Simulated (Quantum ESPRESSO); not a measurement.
# Migration path: V_O in ZrO₂

An O vacancy in ZrO₂ (Pca2₁), in a supercell of 96 atoms with charge +2. A path for an O atom between two relaxed sites was found by the nudged elastic band method with three images, the highest of which climbs to the saddle (PBEsol, Quantum ESPRESSO). Points are images; the line only guides the eye.

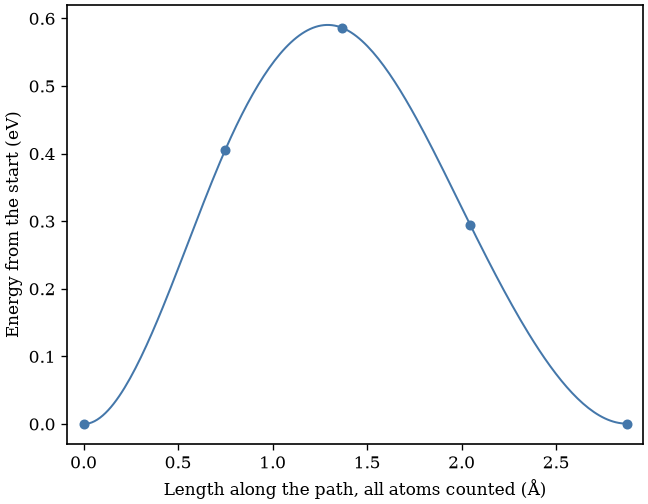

The barrier is 0.59 eV, the same both ways to within 0.01 eV. With an assumed attempt frequency of 10¹³ per second, that means about 1400 hops per second at 300 K. Charged cells stand in a uniform background. Whether ZrO₂ takes this structure at room conditions isn't tested here.

Values given without a source come from calculations.

Run time: 1.7 h on 4 MPI ranks of Arm Neoverse V1, shared host (Quantum ESPRESSO's neb.x, nudged elastic band, PBEsol, Zr32O63, 95 atoms, charge +2, cutoff 489.8 eV).

[This study's Quantum ESPRESSO runs used version 7.5.]
